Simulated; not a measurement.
# H_i (10-fold void) (−1) in a 128-atom cell of C (Fd-3m), part 2 of 2

Aim: the structure, spin and electronic states of H_i (10-fold void) in C (Fd-3m) with charge −1. The model is a cell of 128 host atoms with 1 H put in.

Plane-wave PAW DFT, PBEsol; relaxation and single points of a defect supercell at fixed charge in a uniform background.

So far: Starting point; Relaxing the atoms, PBEsol.

## (3) Levels and charges at this geometry

Level of this step: plane-wave PAW DFT, PBEsol; single point of a charged defect supercell on the structure relaxed with PBEsol; PAW set soft_1.

The relaxed structure is kept and the sampling changed to a 2×2×2 shifted mesh. This run also reports how far each state near the gap is spread.

The sampling is now a 2×2×2 shifted mesh.

File qm1.point/input.yaml:

```yaml
crystal:
  checkpoint: "../qm1.relax.run"
  host: checkpoint
total_charge: -1
basis:
  ecutwfc: 420
  xc_grid: 2
hamiltonian:
  xc: pbesol
  pseudopotentials: { kind: paw, paw: { folder: soft_1 }, xc_functional: pbe }
kpoints:
  mp_grid: { grid: [2, 2, 2], shift: [0.5, 0.5, 0.5] }
scf:
  occupations: { method: fermi_dirac, width: 0.01 }
  max_iter: 100
output:
  forces: true
  eigenvalues: true
  charged_corrections:
    epsilon: 5.87
    static_epsilon: 5.87
    defect_position: [0.1875, 0.6875, 0.6875]
  eigenstates: { localisation: true }
  populations: true
  band_densities: [{ bands: [v1, v1] }, { bands: [c1, c1] }]
  write_density: true
  write_potential: true
  volumetric_format: npy
checkpoint:
  read: "../qm1.relax.run"
  write: "../qm1.point.run"
  compress: false
  write_wavefunctions: false
  write_every: 100000
```

Run with:

```sh
dft run input.yaml --threads 4 --pin off --max-ram 7536MiB --backend cpu --events-out ev --progress --plain --runs-dir out
```

Numbers of over 12 decimals in the logs are rounded to 6 here.

The log of the run:

```text
[...]
crystal.checkpoint: the structure is that of <dir>, a `relax` run, at its step 9: its result, under pbesol at a charge of -1 e; 129 atoms read, 0 with a starting moment; crystal.structure_sha256 for this input is
[...]
Crystal: 129 atoms, lattice volume = 718.100 Å³
Basis set: ecut = 420 eV, 14163 PW (Γ), exchange–correlation on 144×144×144 points (8 copies of the dense FFT grid, shifted against one another)
Bands: 386, of which v1, the nominal top of the filled ones, is band 257 counted from 1 (256 counted from 0)
Symmetry: 1 space group operations
[...]
k-points: 4 of 8 (time reversal used)
[...]
SCF iter   6: F=-31566.491472 eV  HF=-31566.491472 eV  |F-HF|=4.73e-9  |Δ(HF+E_count)|=   6.07e-9  Δρ=2.05e-6  dr2=2.07e-8  ethr=1.95e-11  ⟨swp⟩=14.5  Hψ=10048  notcnv=0
SCF 1 converged in 6 iterations: F = -31566.491472 eV  dr2 = 2.07e-8
[...]
SCF converged after 6 iterations
Free energy (F): -31566.491472 eV
[...]
Internal energy: -31566.491472 eV  (E = F + TS)
E sigma→0 (E₀):  -31566.491472 eV
Fermi energy:    17.314961 eV
[...]
--- Forces (eV/Å), atoms counted from 1 ---
  atom   1  C      0.04753281     0.03775718     0.03736918
  atom   2  C     -0.04771243    -0.03333707    -0.03113418
  [... 21 atoms left out ...]
  atom  24  C     -0.08253729    -0.08238657    -0.20819381
  [... 5 atoms left out ...]
  atom  30  C     -0.08501023    -0.21762430    -0.08634873
  atom  31  C      0.16187359    -0.05958118    -0.07112497
  atom  32  C      0.00886778     0.02333288     0.01313497
  [... 21 atoms left out ...]
  atom  54  C     -0.21754369    -0.08444295    -0.08629241
  atom  55  C     -0.05995679     0.16253734    -0.07125690
  atom  56  C      0.02133922     0.00937632     0.01481778
  [... 4 atoms left out ...]
  atom  61  C     -0.06415780    -0.06223012     0.15453657
  [... 1 atom left out ...]
  atom  63  C      0.03866049     0.04003377     0.03180538
  [... 65 atoms left out ...]
  atom 129  H      0.08683658     0.09558851     0.07689265
  max |Σ_I F_I| component: 1.51e-6 eV/Å
--- Charged-cell corrections in eV (Makov–Payne, q = -1.000 e, ε = 5.870) ---
[...]
E_corr1          = +0.395605  (monopole, q²α_M/2εL)
[...]
--- Band table (eV) ---
[...]
[... further k-points left out ...]
--- Löwdin populations: 129 sites ---
  site symbol       q [e]
     0      C      3.9924
     1      C      3.9932
  [... 21 atoms left out ...]
    23      C      3.9991
  [... 5 atoms left out ...]
    29      C      3.9990
    30      C      4.0091
    31      C      3.9986
  [... 21 atoms left out ...]
    53      C      3.9988
    54      C      4.0086
    55      C      3.9985
  [... 4 atoms left out ...]
    60      C      4.0085
  [... 1 atom left out ...]
    62      C      4.0044
  [... 65 atoms left out ...]
   128      H      0.9795
  spilling = 0.003387 (of n_electrons = 514.000000)
--- Band densities, each state counted as filled ---
  window                                       electrons  max residual (eV)  cut levels
  bands: [v1, v1]                               2.000000             1.5e-9           0
  bands: [c1, c1]                               2.000000             1.8e-4           1
```

The job ended after 2.1 min (4 threads of Arm Neoverse V1, shared host; peak memory 4.8 GiB; 7.7 min of CPU time).

In the SCF lines HF is the Harris–Foulkes energy and dr2 the Hartree energy of the density residual, in eV; the loop may stop once dr2 is under the threshold and the program's other checks hold. Hψ counts applications of the Hamiltonian.

Under PBEsol at a 2×2×2 shifted mesh the largest force component on this structure is 0.25 eV/Å, so it isn't at rest in these settings.

From eigenstates.tsv, first k-point; energies on the run's zero. The participation number counts the atoms that a state is spread over, of 129; bands count from 0.

```csv
spin,band,energy (eV),occupation,participation,largest share on,share
both,251,12.303,2.00,122.8,C61,0.02
both,252,12.306,2.00,122.2,C31,0.02
both,253,12.820,2.00,124.8,C63,0.01
both,254,13.338,2.00,125.1,C61,0.01
both,255,13.341,2.00,124.8,C31,0.01
both,256,16.497,2.00,11.2,H129,0.27
both,257,18.048,0.00,124.7,C12,0.01
both,258,18.048,0.00,124.6,C108,0.01
both,259,18.068,0.00,124.2,C108,0.01
both,260,18.113,0.00,120.2,C98,0.01
both,261,18.114,0.00,120.2,C68,0.01
```

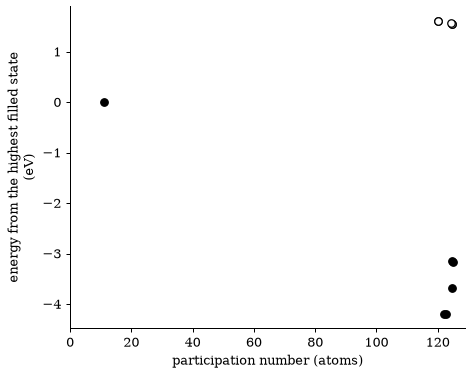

States next to the filling edge at the first k-point: energy against spread. Filled marks are occupied, open marks empty.

Under PBEsol at the first k-point of a 2×2×2 shifted mesh, the highest filled state is spread over 11 of 129 atoms, and the lowest empty one, 1.55 eV above it, is spread over 125 of 129 atoms.

Valence electrons by atom (Löwdin), nearest atoms first, with the excess over far atoms of the same element, which can also hold differences between inequivalent host sites (the log counts sites from 0):

```csv
atom,distance from the centre (Å),electrons,excess
H129,0.02,0.979,-
C31,1.50,4.009,0.017
C55,1.50,4.009,0.016
C61,1.51,4.009,0.016
C63,1.52,4.004,0.012
C24,1.80,3.999,0.006
C56,1.80,3.998,0.006
C54,1.80,3.999,0.006
```

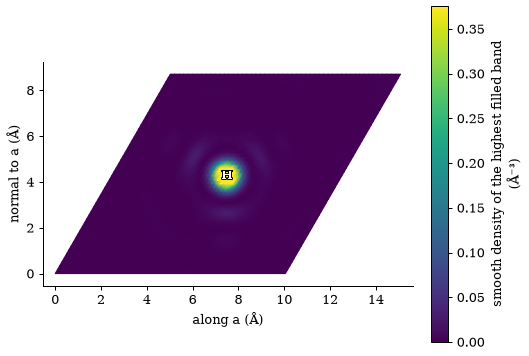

Smooth density of the highest filled band in the ac plane at fractional y = 0.688, through the centre, with atoms of H within 0.45 Å of it.

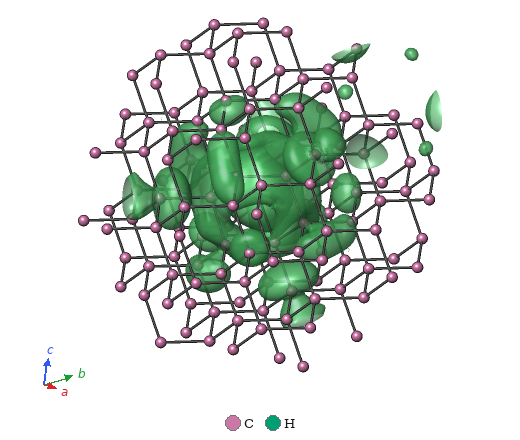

Surface of smooth density of the highest filled band = 0.0067 Å⁻³, which holds about 70 % of the integral of its size. Atoms within 5.5 Å of the centre are drawn.

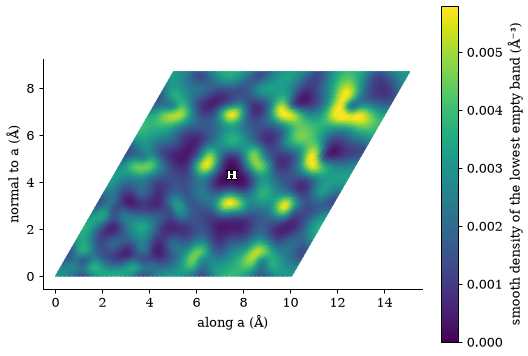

Smooth density of the lowest empty band in the ac plane at fractional y = 0.688, through the centre, with atoms of H within 0.45 Å of it.

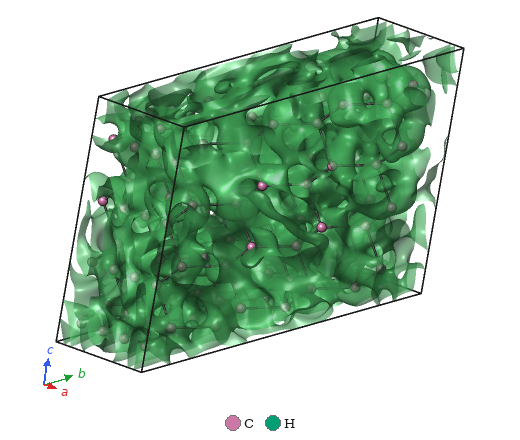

Surface of smooth density of the lowest empty band = 0.0026 Å⁻³, which holds about 70 % of the integral of its size.

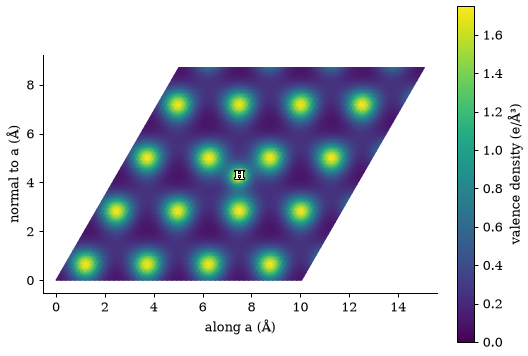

Valence density in the ac plane at fractional y = 0.688, through the centre, with atoms of H within 0.45 Å of it. It is the smooth field of the valence electrons, not physical close to the nuclei.

## (4) A twin run

The first relaxation is repeated from another random start, with a change in its input.

File qm1.try0/input.yaml:

```yaml
crystal:
  lattice:
    - [0.0, 7.10752372, 7.10752372]
    - [7.10752372, 0.0, 7.10752372]
    - [7.10752372, 7.10752372, 0.0]
  atoms:
    - { symbol: C, position: [0.0, 0.0, 0.0] }
    - { symbol: C, position: [0.0625, 0.0625, 0.0625] }
[... 21 atom lines left out ...]
    - { symbol: C, position: [0.0625, 0.5625, 0.8125] }
[... 5 atom lines left out ...]
    - { symbol: C, position: [0.0625, 0.8125, 0.5625] }
    - { symbol: C, position: [0.0, 0.75, 0.75] }
    - { symbol: C, position: [0.0625, 0.8125, 0.8125] }
[... 16 atom lines left out ...]
    - { symbol: C, position: [0.25, 0.5, 0.0] }
[... 4 atom lines left out ...]
    - { symbol: C, position: [0.3125, 0.5625, 0.5625] }
    - { symbol: C, position: [0.25, 0.5, 0.75] }
    - { symbol: C, position: [0.3125, 0.5625, 0.8125] }
[... 4 atom lines left out ...]
    - { symbol: C, position: [0.25, 0.75, 0.5] }
    - { symbol: C, position: [0.3125, 0.8125, 0.5625] }
    - { symbol: C, position: [0.25, 0.75, 0.75] }
[... 65 atom lines left out ...]
    - { symbol: H, position: [0.1875, 0.6875, 0.6875] }
  host:
    repeats: [4, 4, 4]
    atoms:
      - { symbol: C, position: [0.0, 0.0, 0.0] }
      - { symbol: C, position: [0.25, 0.25, 0.25] }
total_charge: -1
basis:
  ecutwfc: 420
  xc_grid: 2
hamiltonian:
  xc: pbesol
  pseudopotentials: { kind: paw, paw: { folder: soft_1 }, xc_functional: pbe }
kpoints:
  mp_grid: { grid: [1, 1, 1], shift: [0.25, 0.25, 0.25] }
scf:
  occupations: { method: fixed }
  max_iter: 100
output:
  forces: true
  charged_corrections:
    epsilon: 5.87
    static_epsilon: 5.87
    defect_position: [0.1875, 0.6875, 0.6875]
relax:
  f_tol: 0.02
  max_steps: 40
  random_displacement: { amplitude: 0.05, seed: 117 }
magnetization:
  spin_polarized: true
  initial_magnetization: 2
  spin_locking: { lock_magnetization: hard }
```

The log of the run:

```text
[...]
Crystal: 129 atoms, lattice volume = 718.100 Å³
Basis set: ecut = 420 eV, 14163 PW (Γ), exchange–correlation on 144×144×144 points (8 copies of the dense FFT grid, shifted against one another)
Bands: 387, of which v1, the nominal top of the filled ones, is band 257 counted from 1 (256 counted from 0)
Symmetry: 1 space group operations
k-points: 1
[...]
Starting moments: Σ|m| = 2 μB on 129 of 129 sites
[...]
SCF iter   1: F=—  HF=-31591.489078 eV  |F-HF|=—  |Δ(HF+E_count)|=         —  Δρ=7.04e-2 (↑6.99e-2 ↓7.04e-2)  dr2=9.77e1  dr2_m=2.14e-1  M=2.000 μB ∫|m|=2.000 μB  β_m=0.30  ethr=3.10e-3  ⟨swp⟩=4.0  Hψ=2626  notcnv=0  defer=242
[...]
spin=Collinear: Resta preconditioning applied to the charge; magnetization (m = ρ↑ − ρ↓) channel mixes plain (no charge-response kernel on spin).
SCF iter   2: F=—  HF=-31573.885783 eV  |F-HF|=—  |Δ(HF+E_count)|=    1.76e1  Δρ=5.10e-2 (↑5.07e-2 ↓5.10e-2)  dr2=5.22e1  dr2_m=1.25e-1  M=2.000 μB ∫|m|=2.002 μB  β_m=0.65  ethr=3.10e-3  ⟨swp⟩=3.0  Hψ=1313  notcnv=0  defer=249
[...]
SCF iter   9: F=-31553.839175 eV  HF=-31553.839175 eV  |F-HF|=4.01e-8  |Δ(HF+E_count)|=   2.18e-7  Δρ=3.32e-6 (↑3.32e-6 ↓2.00e-6)  dr2=1.32e-7  dr2_m=1.48e-8  M=2.000 μB ∫|m|=2.040 μB  ethr=1.94e-10  ⟨swp⟩=3.0  Hψ=1329  notcnv=0
SCF 1 converged in 9 iterations: F = -31553.839175 eV  dr2 = 1.32e-7
[...]
relax step   1: F+E_penalty+E_count = -31553.83917474 eV  Δ(F+E_penalty+E_count) = +0.000e0 eV  max|allowed force component| = 3.141e0 eV/Å  Δτ_max = 0.0000 Å  (9 SCF iters, dr2 threshold 1.00e-5 eV, accepted)
[...]
relax step   2: F+E_penalty+E_count = -31559.56817958 eV  Δ(F+E_penalty+E_count) = -5.729e0 eV  max|allowed force component| = 1.847e0 eV/Å  Δτ_max = 0.0566 Å  (5 SCF iters, dr2 threshold 1.00e-4 eV, accepted)
[...]
relax step   5: F+E_penalty+E_count = -31561.04049366 eV  Δ(F+E_penalty+E_count) = -9.594e-3 eV  max|allowed force component| = 3.573e-2 eV/Å  Δτ_max = 0.0075 Å  (7 SCF iters, accepted)
[...]
relax step   7: F+E_penalty+E_count = -31561.04147573 eV  Δ(F+E_penalty+E_count) = -2.331e-4 eV  max|allowed force component| = 1.845e-2 eV/Å  Δτ_max = 0.0031 Å  (5 SCF iters, accepted)
NSCF: frozen V_eff on 1 k-points
[...]
SCF converged after 5 iterations
Magnetization: 2.0000 μB (258.0000 up, 256.0000 down)
Absolute magnetization: 2.0354 μB (∫|ρ↑−ρ↓|, with the PAW one-centre terms)
[...]
Per-site moments (μB) at R_I (Å): [(0.0030977, 0.633529), (0.00282951, 0.632801), (0.00271449, 0.633221), [... 126 left out ...]
Free energy (F): -31561.041476 eV
[...]
Internal energy: -31561.041476 eV  (E = F + TS)
E sigma→0 (E₀):  -31561.041476 eV
Fermi energy:    17.323005 (↑ 18.000163, ↓ 13.355530) eV
[...]
--- Forces (eV/Å), atoms counted from 1 ---
  atom   1  C      0.00295953    -0.00348780     0.00335008
  atom   2  C      0.00190459     0.00145052    -0.00602300
  [... 27 atoms left out ...]
  atom  30  C      0.00010814    -0.01022007    -0.00256806
  atom  31  C      0.00373094     0.00150450    -0.00127890
  atom  32  C      0.00351788     0.00193551    -0.00652927
  [... 21 atoms left out ...]
  atom  54  C      0.00046256     0.00087521     0.00233307
  atom  55  C     -0.00060902     0.00187917     0.00218474
  atom  56  C      0.00762965    -0.01213311     0.00649561
  [... 4 atoms left out ...]
  atom  61  C     -0.00076014     0.00425180     0.00076419
  atom  62  C     -0.00813212     0.00290834     0.00257979
  atom  63  C      0.00092760     0.01844507    -0.00067833
  [... 65 atoms left out ...]
  atom 129  H     -0.00627318    -0.00548967    -0.00526411
  max |Σ_I F_I| component: 2.35e-5 eV/Å
--- Charged-cell corrections in eV (Makov–Payne, q = -1.000 e, ε = 5.870) ---
[...]
E_corr1          = +0.395605  (monopole, q²α_M/2εL)
[...]
--- Band table (eV) ---
[...]
--- Relaxed structure (7 steps of the walk, 6 accepted, 0 SCFs on fresh bases) ---
  F+E_penalty+E_count = -31561.04147573 eV   max|allowed force component| = 1.845e-2 eV/Å
  atoms:
    - { symbol: C, position: [0.000223, -0.000271, -0.000356] }
    - { symbol: C, position: [0.063176, 0.062323, 0.061725] }
    [... 27 atoms left out ...]
    - { symbol: C, position: [0.060812, 0.814288, 0.560488] }
    - { symbol: C, position: [-0.000528, 0.750533, 0.749400] }
    - { symbol: C, position: [0.061189, 0.814009, 0.813813] }
    [... 21 atoms left out ...]
    - { symbol: C, position: [0.315212, 0.560428, 0.559581] }
    - { symbol: C, position: [0.250439, 0.498845, 0.750143] }
    - { symbol: C, position: [0.315136, 0.559953, 0.814038] }
    [... 4 atoms left out ...]
    - { symbol: C, position: [0.250996, 0.749938, 0.498482] }
    - { symbol: C, position: [0.314403, 0.814340, 0.560184] }
    - { symbol: C, position: [0.250513, 0.750298, 0.749600] }
    [... 65 atoms left out ...]
    - { symbol: H, position: [0.187813, 0.685876, 0.687155] }
```

Elapsed: 3.7 min, on 4 threads; peak memory 3.1 GiB; 14 min of CPU time.

The change under test: higher spin. Keys that steer the run, such as step limits, occupations and the start, can differ too, as the input shows.

Step by step:

```csv
step,energy less that of the first step (eV),largest force component (eV/Å)
1,0.0000,3.1413
2,-5.7290,1.8465
3,-7.1917,0.1550
4,-7.1251,0.3592
5,-7.2013,0.0357
6,-7.2021,0.0252
7,-7.2023,0.0184
```

Relaxation step 4 was tried and not accepted.

The atoms that moved most (Å, from the sites as typed, ahead of the random displacement, the mean shift of all atoms taken out):

```csv
atom,dx,dy,dz,length
C24,0.000,0.005,-0.030,0.031
C56,-0.001,0.030,0.000,0.030
C54,-0.030,-0.001,0.004,0.030
C62,0.003,-0.002,0.026,0.026
C30,0.004,-0.026,0.000,0.026
C32,0.026,0.001,0.001,0.026
C48,-0.008,0.012,-0.009,0.017
C60,-0.009,-0.009,0.010,0.016
```

With the change (higher spin) the relaxation ends 1.497 eV above the first.

The relaxation ends 56 meV an atom lower than the displaced start, with a largest force component of 0.018 eV/Å.

## (5) Results

| Item | Value |
| --- | --- |
| charge | −1 |
| total moment | none, the run has no spin polarisation |
| energy gained in the first finished relaxation of this state as set up | 7.32 eV, from the start as set up |
| largest displacement from the places given at the start | 0.04 Å |
| neighbours of H129 | C 1.49, C 1.50, C 1.50, C 1.55, C 1.79, C 1.79, C 1.79, C 1.82, C 1.82, C 1.82 Å |
| correction by place-levels, image charge and alignment (PBEsol) | 0.31 eV |
| highest filled state at the first k-point | spread over 11 of 129 atoms |
| lowest empty state at the first k-point | 1.55 eV above it, spread over 125 of 129 atoms |

**Reading.** At charge −1 the cell relaxes by 7.32 eV from its start (a figure that depends in part on that start) in its first finished relaxation; after the last one (PBEsol) atoms stand up to 0.04 Å from the places given at the start; at the first k-point the highest filled state is spread over 11 of 129 atoms and the lowest empty one lies 1.55 eV above it. place-levels (PBEsol) holds charge −1 at 0 μB, and puts (0/−1) at 3.55 eV above the valence top, with a gap of 4.02 eV. The energy fell by 7.321 eV from the randomly displaced start; against the sites as typed, C31 ends farthest off, by 0.04 Å, once the mean shift is taken out. Against a neutral run at the same places, place-levels reads the difference in charge as narrow (1.40 Å where it is widest against the cell, wide from 1.42 Å); the carrier so read can be that of either run. With the change (higher spin) the relaxation ends 1.497 eV above the first. What this leaves open: PBEsol makes the gap too small and tends to spread out bound carriers; force components of up to 0.25 eV/Å remain in a run at the final settings.

[Logs are printed without paths, hosts, clocks, repeated set-up lines and the standing remarks that a program may print on its own settings, such as how far it seeks lower states.]

[Hosts, paths, dates, database ids (printed as entryN), source tags and the programs' standing remarks are cut or masked in the printed files.]

[A defect's name tells the site on which it was built; relaxed atoms can leave that site.]

[For some hosts the program warned that the k-mesh of the response run may be too coarse for force constants and the static dielectric constant; such warnings are not shown here.]
